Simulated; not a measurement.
**Tc3Ru: densities and their changes**

Space group P6_3/mmc. The cell comes from a database of computed structures, not from a measurement.

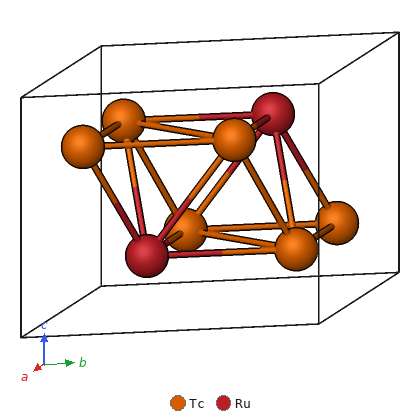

The conventional cell.

```xyz
8
Lattice="5.4755 0.0000 0.0000 -2.7378 4.7419 0.0000 0.0000 0.0000 4.3303" Properties=species:S:1:pos:R:3 pbc="T T T"
Tc    0.0000    1.5555    1.0826
Tc    1.3906    3.9642    1.0826
Tc   -1.3906    3.9642    1.0826
Tc    2.7378    3.1864    3.2477
Tc    1.3471    0.7778    3.2477
Tc    4.1284    0.7778    3.2477
Ru    0.0000    3.1613    3.2477
Ru    2.7378    1.5806    1.0826
```

Theory: DFT r2SCAN, scalar-relativistic, plane waves, PAW.

Core electrons are frozen (PAW), so the maps are meaningful between the atoms, not at the nuclei.

### 1. Bonding charge

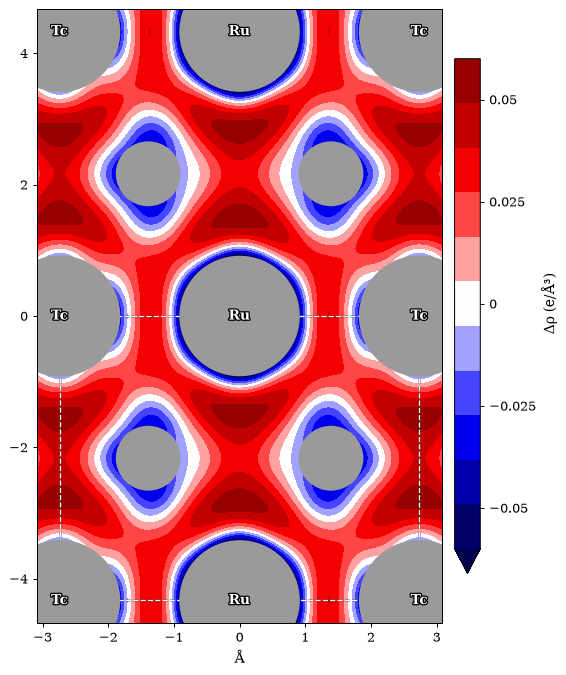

Density of the crystal less the sum of free-atom densities: a map on the (010) plane of the conventional cell, with grey discs over the atomic cores. Cores are masked to 0.9 Å (Tc) and 0.9 Å (Ru).

> Describe the bonding charge.

Tc–Tc (2.67 Å): Δρ is +0.06 e/Å³ at the midpoint (this contact isn't in the plane drawn).
- Ru–Tc (2.70 Å): Δρ is +0.05 e/Å³ at the midpoint.
- Over the whole cell, outside the masked cores, the largest gain, 0.06 e/Å³, lies 1.3 Å from a technetium nucleus, and the largest loss lies at the edge of the masked core of Ru.
- In all about 0.23 e an atom is rearranged against the free atoms.
- Bader charges: Tc +0.12 and Ru −0.36 e. Among metals such charges hang on how the charge between the atoms is shared out.

### 2. States by energy

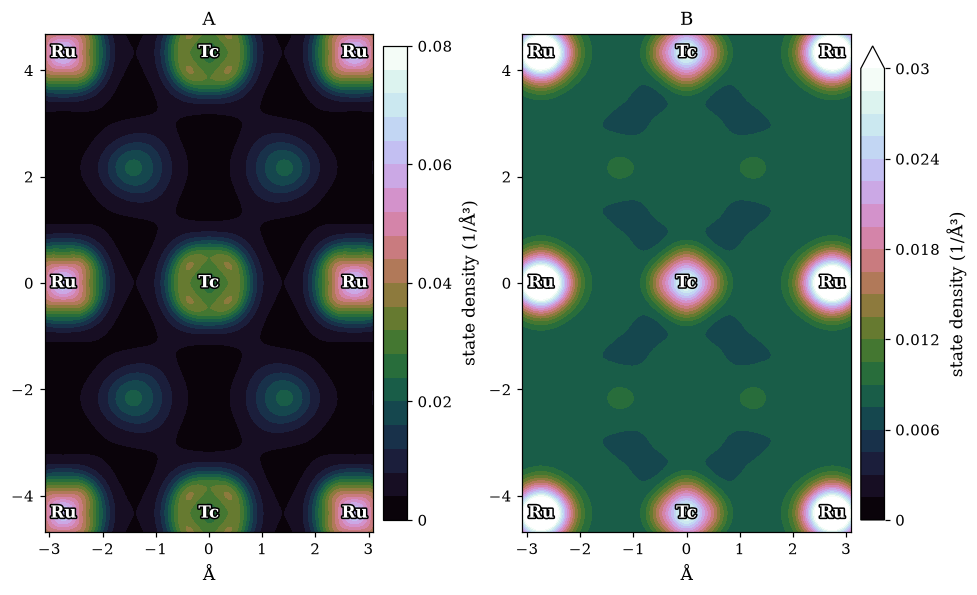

Tc3Ru: densities of the states in two energy windows, on the (010) plane of the conventional cell.

> The windows, about the Fermi level, are −7.8 to −5.2 eV and 0.0 to +1.2 eV. Which panel shows which?

Panel A: 0.0 to +1.2 eV, the empty states just over the Fermi level, mainly Tc 4d (75 %) and Ru 4d (20 %).
Panel B: −7.8 to −5.2 eV, the lower third of the occupied valence band, mainly Tc 4d (45 %), Tc 5s (25 %) and Ru 4d (20 %).
The characters are Löwdin shares on a minimal set of atomic orbitals.

### 3. Moving an atom

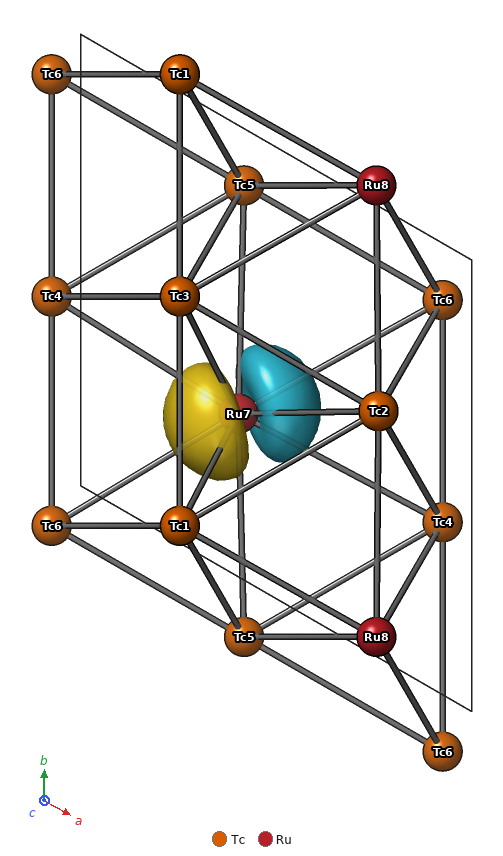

Tc3Ru: one atom of the 8-atom cell (and its periodic copies) was moved a little. Density after less density before, yellow at +0.4 and cyan at −0.4 e/Å³, seen along the c axis; cell a = 5.48 Å, b = 5.48 Å, c = 4.33 Å, α = 90.00°, β = 90.00°, γ = 120.00°. The lobes lie largely inside the PAW sphere, where the density is a smoothed one.

> Find the displaced atom and its direction.

Ru7 moved towards the yellow lobe, to the left in the picture. In the run the shift was 0.10 Å roughly along [−1 −1 0] in the axes of the cell drawn.

> What restoring force does the calculation give for this move?

The force on it changes by 1.15 eV/Å along the move, against it: a stiffness of about 11 eV/Å² for this sublattice shift.

Run times: 65 s (base cell), 48 s (state densities) and 7.6 min (moved atom), on 2 threads of Arm Neoverse V2, on a shared host.
